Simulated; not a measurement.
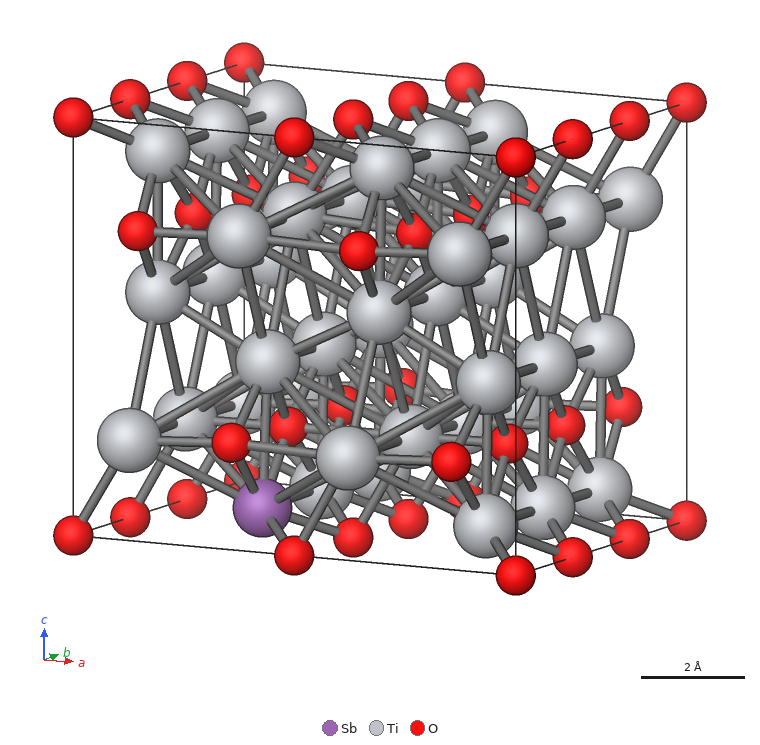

*The input geometry (ball-and-stick view of the cell of the calculation, seen slightly off an axis). An atom can appear more than once, as a periodic image.*

# Geometry relaxation of Ti₃₅SbO₁₈ (part 1 of 6)

The run: geometry relaxation of Ti₃₅SbO₁₈ (defect cell, 54 atoms in the cell). Method and program: DFT PBE, scalar-relativistic, plane waves, PAW, spin-polarised.

The structure derives from a Materials Project entry.

## Log
```
settings of this run that can trade accuracy for cost: output.eigenvalues: false. Do not mix this run's numbers with those of runs without the same settings; the input reference describes each key
Engine: dft, aarch64-unknown-linux-gnu
Pseudopotentials: kind: paw
Pseudopotential: Sb, paw, valence charge 15, recommended cutoff 420 eV (normal), Sb.paw
Pseudopotential: Ti, paw, valence charge 12, recommended cutoff 420 eV (normal), Ti.paw
Pseudopotential: O, paw, valence charge 6, recommended cutoff 420 eV (normal), O.paw
Functional definition: PBE
  parameter kappa = 0.804
  parameter beta = 0.06672455060314922
  exchange = pbe_x(kappa = kappa, mu = beta*pi^2/3)
  correlation = pbe_c(beta = beta)
Crystal: 54 atoms, lattice volume = 671.877 Å³
Basis set: ecut = 420 eV, 13157 PW (Γ), exchange–correlation on 128×120×120 points (8 copies of the dense FFT grid, shifted against one another)
Bands: 328, of which v1, the nominal top of the filled ones, is band 272 counted from 1 (271 counted from 0)
Symmetry: 1 space group operations
Space group: P1 (ITA 1), of the structure as read, at distance tolerance 8.8e-5 Å
Magnetic group: BNS 1.1 (UNI 1), of the structure as read, at distance tolerance 8.8e-5 Å
k-points: 4
Non-local potential: Sb, projectors of the file, l = 0: 2, l = 1: 2, l = 2: 2, l = 3: 2
Non-local potential: Ti, projectors of the file, l = 0: 3, l = 1: 2, l = 2: 3, l = 3: 1
Non-local potential: O, projectors of the file, l = 0: 2, l = 1: 2, l = 2: 1
PAW form: soft (Blöchl's): semilocal exchange-correlation on the pseudo side does not see the compensation charge
PAW one-centre angular grid: Sb, 590 points (default); XC on 64 Gauss nodes
PAW one-centre angular grid: Ti, 590 points (default); XC on 64 Gauss nodes
PAW one-centre angular grid: O, 110 points (default); XC on 64 Gauss nodes
Initial density: superposition of atomic densities (chi_scale 0.1, normalization cell, long waves 12 % of neutral atoms (reshape's long-wave potential 1.12 eV rms, cloud 2.26 Å wide))
Starting moments: Σ|m| = 2.5 μB on 5 of 54 sites
Initial wavefunctions: pseudopotential atomic-orbital guess
Functional: x = pbe(κ = 0.804, μ = 0.2195149727645171), c = pbe(β = 0.06672455060314922)
SCF iter   1: F=—  HF=-104328.563102 eV  |F-HF|=—  |Δ(HF+E_count)|=         —  Δρ=1.12e-1 (↑1.12e-1 ↓1.05e-1)  dr2=1.39e3  dr2_m=4.12e-1  M=0.695 μB ∫|m|=1.048 μB  β_m=0.30  ethr=3.10e-3  ⟨swp⟩=7.8  Hψ=10872  notcnv=0  defer=6
Mixer restart at iter 1: flushing history
preconditioner: auto → Kerker (q_TF=auto, 2.633 Å⁻¹)  [metal: Δε(μ)=0.006 eV  Ē_g=6.865 eV  σ=0.050 eV  W_gap=0.06  n_scr=212 (ndim 8)  ℏωp=23.2 eV  f_vac=0.000  D(μ)=54.15/eV (n_scr^D=640)]
spin=Collinear: Kerker preconditioning applied to the charge; magnetization (m = ρ↑ − ρ↓) channel mixes plain (no charge-response kernel on spin).
SCF iter   2: F=—  HF=-104257.402019 eV  |F-HF|=—  |Δ(HF+E_count)|=    7.12e1  Δρ=4.44e-2 (↑4.44e-2 ↓3.92e-2)  dr2=1.96e2  dr2_m=3.11e-1  M=0.234 μB ∫|m|=0.622 μB  β_m=0.32  ethr=3.10e-3  ⟨swp⟩=3.8  Hψ=5715  notcnv=0  defer=335
SCF iter   3: F=—  HF=-104240.923359 eV  |F-HF|=—  |Δ(HF+E_count)|=    1.65e1  Δρ=2.72e-2 (↑2.72e-2 ↓2.58e-2)  dr2=1.19e2  dr2_m=1.81e-1  M=0.080 μB ∫|m|=0.430 μB  β_m=0.38  ethr=3.10e-3  ⟨swp⟩=3.1  Hψ=4066  notcnv=0  defer=362
SCF iter   4: F=—  HF=-104233.476810 eV  |F-HF|=—  |Δ(HF+E_count)|=    7.45e0  Δρ=1.64e-2 (↑1.56e-2 ↓1.64e-2)  dr2=4.09e1  dr2_m=5.16e-2  M=0.008 μB ∫|m|=0.235 μB  β_m=0.44  ethr=3.10e-3  ⟨swp⟩=4.9  Hψ=4136  notcnv=0  defer=350
SCF iter   5: F=—  HF=-104229.931457 eV  |F-HF|=—  |Δ(HF+E_count)|=    3.55e0  Δρ=9.13e-3 (↑9.10e-3 ↓9.13e-3)  dr2=3.20e0  dr2_m=2.14e-3  M=-0.049 μB ∫|m|=0.093 μB  β_m=0.45  ethr=3.10e-3  ⟨swp⟩=6.4  Hψ=5567  notcnv=0  defer=356
SCF iter   6: F=—  HF=-104229.637233 eV  |F-HF|=—  |Δ(HF+E_count)|=   2.94e-1  Δρ=5.32e-3 (↑5.32e-3 ↓5.30e-3)  dr2=1.15e0  dr2_m=1.91e-3  M=-0.046 μB ∫|m|=0.068 μB  β_m=0.49  ethr=5.89e-4  ⟨swp⟩=5.1  Hψ=4091  notcnv=0  defer=363
SCF iter   7: F=—  HF=-104229.707929 eV  |F-HF|=—  |Δ(HF+E_count)|=         —  Δρ=3.39e-3 (↑3.39e-3 ↓3.37e-3)  dr2=6.69e-1  dr2_m=5.42e-4  M=-0.027 μB ∫|m|=0.048 μB  β_m=0.49  ethr=2.12e-4  ⟨swp⟩=3.5  Hψ=3266  notcnv=0  defer=362
SCF iter   8: F=—  HF=-104229.696888 eV  |F-HF|=—  |Δ(HF+E_count)|=   1.10e-2  Δρ=1.85e-3 (↑1.85e-3 ↓1.82e-3)  dr2=1.63e-1  dr2_m=1.56e-4  M=-0.019 μB ∫|m|=0.034 μB  β_m=0.44  ethr=1.23e-4  ⟨swp⟩=2.8  Hψ=3121  notcnv=0  defer=362
SCF iter   9: F=—  HF=-104229.689142 eV  |F-HF|=—  |Δ(HF+E_count)|=   7.75e-3  Δρ=8.87e-4 (↑8.87e-4 ↓8.83e-4)  dr2=4.64e-2  dr2_m=8.32e-5  M=-0.016 μB ∫|m|=0.031 μB  β_m=0.54  ethr=3.00e-5  ⟨swp⟩=2.4  Hψ=3206  notcnv=0  defer=360
SCF iter  10: F=—  HF=-104229.687345 eV  |F-HF|=—  |Δ(HF+E_count)|=   1.80e-3  Δρ=5.30e-4 (↑5.28e-4 ↓5.30e-4)  dr2=1.87e-2  dr2_m=6.53e-6  M=-0.009 μB ∫|m|=0.019 μB  β_m=0.47  ethr=8.55e-6  ⟨swp⟩=2.0  Hψ=3040  notcnv=0  defer=360
SCF iter  11: F=—  HF=-104229.685920 eV  |F-HF|=—  |Δ(HF+E_count)|=   1.43e-3  Δρ=1.90e-4 (↑1.90e-4 ↓1.90e-4)  dr2=1.80e-3  dr2_m=1.97e-6  M=-0.006 μB ∫|m|=0.014 μB  β_m=0.56  ethr=3.44e-6  ⟨swp⟩=2.0  Hψ=3000  notcnv=0  defer=360
SCF iter  12: F=—  HF=-104229.686021 eV  |F-HF|=—  |Δ(HF+E_count)|=   1.01e-4  Δρ=1.42e-4 (↑1.40e-4 ↓1.42e-4)  dr2=1.01e-3  dr2_m=6.70e-7  M=-0.004 μB ∫|m|=0.009 μB  β_m=0.48  ethr=3.32e-7  ⟨swp⟩=2.2  Hψ=3499  notcnv=0  defer=360
SCF iter  13: F=—  HF=-104229.686022 eV  |F-HF|=—  |Δ(HF+E_count)|=   1.59e-6  Δρ=6.85e-5 (↑6.85e-5 ↓6.67e-5)  dr2=2.25e-4  dr2_m=3.54e-7  M=-0.003 μB ∫|m|=0.007 μB  β_m=0.48  ethr=1.86e-7  ⟨swp⟩=2.0  Hψ=3060  notcnv=0  defer=360
SCF iter  14: F=—  HF=-104229.686025 eV  |F-HF|=—  |Δ(HF+E_count)|=   2.34e-6  Δρ=4.04e-5 (↑3.97e-5 ↓4.04e-5)  dr2=6.88e-5  dr2_m=1.73e-7  M=-0.002 μB ∫|m|=0.006 μB  β_m=0.46  ethr=4.15e-8  ⟨swp⟩=2.0  Hψ=3049  notcnv=0  defer=360
SCF iter  15: F=-104229.686003 eV  HF=-104229.686023 eV  |F-HF|=2.00e-5  |Δ(HF+E_count)|=   1.49e-6  Δρ=1.96e-5 (↑1.96e-5 ↓1.93e-5)  dr2=2.32e-5  dr2_m=8.52e-8  M=-0.002 μB ∫|m|=0.004 μB  ethr=1.15e-8  ⟨swp⟩=2.2  Hψ=6514  notcnv=0
WARN: the starting moments were not kept: the SCF closed with an absolute magnetisation of 4.3e-3 μB, where they sum to 2.5 μB in size (5 sites). That is at most 0.1 of that sum. Measured as dr2_m measures the in/out step, that magnetisation stands 2.9e-7 eV from none, at or under the dr2_threshold of 6.3e-5 eV: it is no larger than a step whose dr2_m would equal this threshold. The system may hold no moment; this SCF shows only that its start led to no more than that. To try another start: raise the starting moments (crystal.atoms[].spin, magnetization.per_species, magnetization.initial_magnetization, or on a non-collinear deck that types none of these the spinor_matrix: blocks that start its atoms; where the total moment is fixed, keep their sum and leave initial_magnetization as it is; typed ones take the place of any that the run laid by itself, positive ones on a crystal's lanthanoids without a Hubbard term where scf.initial_density.shell_occupations: [] is typed) or, if the notice of its spin-set hold's release reads "site moments contracting" or "site moments show no strong build", lengthen the hold (scf.mixing.spin_hold: { on: { confirm: 4 } }). Each may lead to a state that holds a moment. A second SCF, from the converged charge density, with the starting moments and any scf.initial_density.shell_occupations laid on it anew, would have followed, and was not run: the deck does not ask for one (magnetization.retry_lost_moments is false, the default). To let it run, set magnetization.retry_lost_moments: true and run the deck again, where that key's refused combinations let it; where memory then withholds it, that run's warning says so.
SCF 1 converged in 15 iterations: F = -104229.686003 eV  dr2 = 2.32e-5
  greatest PAW one-centre occupation: 0.999 electrons in one spin orbital (limit 2), on the Ti atom at site 10 (counted from 0), in its partial waves of l = 0
relax step   1: F+E_penalty+E_count = -104229.68600303 eV  Δ(F+E_penalty+E_count) = +0.000e0 eV  max|allowed force component| = 2.320e0 eV/Å  Δτ_max = 0.0000 Å  (15 SCF iters, dr2 threshold 6.25e-5 eV, accepted)
Initial density: handed on by an earlier stage of this run
Starting moments: Σ|m| = 2.5 μB on 5 of 54 sites; this step starts from the density that it was given
Initial wavefunctions: those handed on with the density
iter 1 solved again at ethr=7.19e-4 eV; its pass at ethr=3.10e-3 eV (dr2=3.91e0 eV) is discarded
SCF iter   1: F=—  HF=-104231.157299 eV  |F-HF|=—  |Δ(HF+E_count)|=         —  Δρ=8.30e-3 (↑8.30e-3 ↓7.11e-3)  dr2=3.93e0  dr2_m=4.20e-2  M=-0.006 μB ∫|m|=0.078 μB  β_m=0.30  ethr=7.19e-4  ⟨swp⟩=1.2  Hψ=10048  notcnv=0  defer=326
preconditioner: auto → Kerker (q_TF=auto, 2.633 Å⁻¹)  [metal: Δε(μ)=0.015 eV  Ē_g=7.859 eV  σ=0.050 eV  W_gap=0.17  n_scr=212 (ndim 8)  ℏωp=22.8 eV  f_vac=0.000  D(μ)=37.56/eV (n_scr^D=368)]
spin=Collinear: Kerker preconditioning applied to the charge; magnetization (m = ρ↑ − ρ↓) channel mixes plain (no charge-response kernel on spin).
SCF iter   2: F=—  HF=-104230.935240 eV  |F-HF|=—  |Δ(HF+E_count)|=   2.22e-1  Δρ=5.28e-3 (↑5.28e-3 ↓4.30e-3)  dr2=9.47e-1  dr2_m=2.27e-2  M=-0.006 μB ∫|m|=0.061 μB  β_m=0.35  ethr=7.19e-4  ⟨swp⟩=2.0  Hψ=2885  notcnv=0  defer=357
SCF iter   3: F=—  HF=-104230.848923 eV  |F-HF|=—  |Δ(HF+E_count)|=   8.63e-2  Δρ=3.47e-3 (↑3.47e-3 ↓2.93e-3)  dr2=6.68e-1  dr2_m=9.58e-3  M=-0.004 μB ∫|m|=0.042 μB  β_m=0.39  ethr=1.74e-4  ⟨swp⟩=2.0  Hψ=3300  notcnv=0  defer=357
SCF iter   4: F=—  HF=-104230.750404 eV  |F-HF|=—  |Δ(HF+E_count)|=   9.85e-2  Δρ=1.53e-3 (↑1.52e-3 ↓1.53e-3)  dr2=1.64e-1  dr2_m=2.40e-4  M=-0.002 μB ∫|m|=0.012 μB  β_m=0.39  ethr=1.23e-4  ⟨swp⟩=2.0  Hψ=3751  notcnv=0  defer=357
SCF iter   5: F=—  HF=-104230.727882 eV  |F-HF|=—  |Δ(HF+E_count)|=   2.25e-2  Δρ=8.18e-4 (↑8.18e-4 ↓6.84e-4)  dr2=1.69e-2  dr2_m=2.91e-4  M=-0.001 μB ∫|m|=0.009 μB  β_m=0.56  ethr=3.02e-5  ⟨swp⟩=2.0  Hψ=3585  notcnv=0  defer=357
SCF iter   6: F=—  HF=-104230.727654 eV  |F-HF|=—  |Δ(HF+E_count)|=   2.29e-4  Δρ=5.16e-4 (↑5.16e-4 ↓4.88e-4)  dr2=1.11e-2  dr2_m=7.20e-5  M=-0.001 μB ∫|m|=0.005 μB  β_m=0.51  ethr=3.10e-6  ⟨swp⟩=2.0  Hψ=3682  notcnv=0  defer=357
SCF iter   7: F=—  HF=-104230.726903 eV  |F-HF|=—  |Δ(HF+E_count)|=   7.51e-4  Δρ=1.96e-4 (↑1.96e-4 ↓1.92e-4)  dr2=1.84e-3  dr2_m=1.87e-5  M=-0.001 μB ∫|m|=0.003 μB  β_m=0.52  ethr=2.05e-6  ⟨swp⟩=2.0  Hψ=3038  notcnv=0  defer=357
SCF iter   8: F=—  HF=-104230.726854 eV  |F-HF|=—  |Δ(HF+E_count)|=   4.82e-5  Δρ=1.05e-4 (↑1.01e-4 ↓1.05e-4)  dr2=7.16e-4  dr2_m=2.66e-6  M=-0.001 μB ∫|m|=0.002 μB  β_m=0.50  ethr=3.40e-7  ⟨swp⟩=2.0  Hψ=3034  notcnv=0  defer=357
SCF iter   9: F=-104230.726769 eV  HF=-104230.726839 eV  |F-HF|=6.98e-5  |Δ(HF+E_count)|=   1.56e-5  Δρ=4.11e-5 (↑3.85e-5 ↓4.11e-5)  dr2=9.04e-5  dr2_m=2.04e-7  M=-0.001 μB ∫|m|=0.001 μB  ethr=1.84e-8  ⟨swp⟩=2.0  Hψ=7360  notcnv=0
the starting moments were not kept: the SCF closed with an absolute magnetisation of 1.2e-3 μB, where they sum to 2.5 μB in size (5 sites). That is at most 0.1 of that sum. Measured as dr2_m measures the in/out step, that magnetisation stands 2.5e-8 eV from none, at or under the dr2_threshold of 1.0e-4 eV: it is no larger than a step whose dr2_m would equal this threshold.
SCF 2 converged in 9 iterations: F = -104230.726769 eV  dr2 = 9.04e-5
  greatest PAW one-centre occupation: 0.999 electrons in one spin orbital (limit 2), on the Ti atom at site 20 (counted from 0), in its partial waves of l = 0
relax step   2: F+E_penalty+E_count = -104230.72676915 eV  Δ(F+E_penalty+E_count) = -1.041e0 eV  max|allowed force component| = 1.369e0 eV/Å  Δτ_max = 0.1740 Å  (9 SCF iters, dr2 threshold 1.00e-4 eV, accepted)
[... from here on the SCF iterations and repeated set-up lines of each step are left out, up to the last step ...]
SCF 3 converged in 11 iterations: F = -104231.392664 eV  dr2 = 5.98e-5
relax step   3: F+E_penalty+E_count = -104231.39266353 eV  Δ(F+E_penalty+E_count) = -6.659e-1 eV  max|allowed force component| = 9.389e-1 eV/Å  Δτ_max = 0.1692 Å  (11 SCF iters, dr2 threshold 1.00e-4 eV, accepted)
SCF 4 converged in 9 iterations: F = -104231.597418 eV  dr2 = 6.62e-5
relax step   4: F+E_penalty+E_count = -104231.59741795 eV  Δ(F+E_penalty+E_count) = -2.048e-1 eV  max|allowed force component| = 5.412e-1 eV/Å  Δτ_max = 0.2000 Å  (9 SCF iters, dr2 threshold 1.00e-4 eV, accepted)
SCF 5 converged in 10 iterations: F = -104231.713542 eV  dr2 = 5.26e-5
relax step   5: F+E_penalty+E_count = -104231.71354239 eV  Δ(F+E_penalty+E_count) = -1.161e-1 eV  max|allowed force component| = 3.462e-1 eV/Å  Δτ_max = 0.2000 Å  (10 SCF iters, dr2 threshold 9.73e-5 eV, accepted)
SCF 6 converged in 8 iterations: F = -104231.772083 eV  dr2 = 2.86e-5
relax step   6: F+E_penalty+E_count = -104231.77208305 eV  Δ(F+E_penalty+E_count) = -5.854e-2 eV  max|allowed force component| = 1.298e-1 eV/Å  Δτ_max = 0.0321 Å  (8 SCF iters, dr2 threshold 3.98e-5 eV, accepted)
SCF 7 converged in 16 iterations: F = -104231.811496 eV  dr2 = 8.23e-8
relax step   7: F+E_penalty+E_count = -104231.81149598 eV  Δ(F+E_penalty+E_count) = -3.941e-2 eV  max|allowed force component| = 3.214e-1 eV/Å  Δτ_max = 0.1315 Å  (16 SCF iters, accepted)
SCF 8 converged in 9 iterations: F = -104231.883060 eV  dr2 = 1.19e-5
relax step   8: F+E_penalty+E_count = -104231.88306002 eV  Δ(F+E_penalty+E_count) = -7.156e-2 eV  max|allowed force component| = 2.724e-1 eV/Å  Δτ_max = 0.0562 Å  (9 SCF iters, dr2 threshold 1.45e-5 eV, accepted)
SCF 9 converged in 11 iterations: F = -104231.923221 eV  dr2 = 5.99e-6
relax step   9: F+E_penalty+E_count = -104231.92322099 eV  Δ(F+E_penalty+E_count) = -4.016e-2 eV  max|allowed force component| = 6.562e-1 eV/Å  Δτ_max = 0.1941 Å  (11 SCF iters, dr2 threshold 5.33e-5 eV, accepted)
SCF 10 converged in 10 iterations: F = -104232.019762 eV  dr2 = 6.08e-5
relax step  10: F+E_penalty+E_count = -104232.01976151 eV  Δ(F+E_penalty+E_count) = -9.654e-2 eV  max|allowed force component| = 3.866e-1 eV/Å  Δτ_max = 0.2000 Å  (10 SCF iters, dr2 threshold 1.00e-4 eV, accepted)
SCF 11 converged in 9 iterations: F = -104232.104012 eV  dr2 = 3.29e-5
relax step  11: F+E_penalty+E_count = -104232.10401234 eV  Δ(F+E_penalty+E_count) = -8.425e-2 eV  max|allowed force component| = 1.045e-1 eV/Å  Δτ_max = 0.0795 Å  (9 SCF iters, dr2 threshold 5.19e-5 eV, accepted)
SCF 12 converged in 13 iterations: F = -104232.110992 eV  dr2 = 5.23e-8
relax step  12: F+E_penalty+E_count = -104232.11099194 eV  Δ(F+E_penalty+E_count) = -6.980e-3 eV  max|allowed force component| = 8.711e-2 eV/Å  Δτ_max = 0.0336 Å  (13 SCF iters, accepted)
```

The run behind this (54 atoms in its input) took 5.6 min of wall time on 8 threads of Arm Neoverse V2, with a peak memory of 6.8 GiB. Launch command: `dft run input.yaml --threads 8 --pin off --max-ram 16384MiB --backend cpu --events-out ev --progress --plain --runs-dir out`. The host was shared, and the program was a development build.
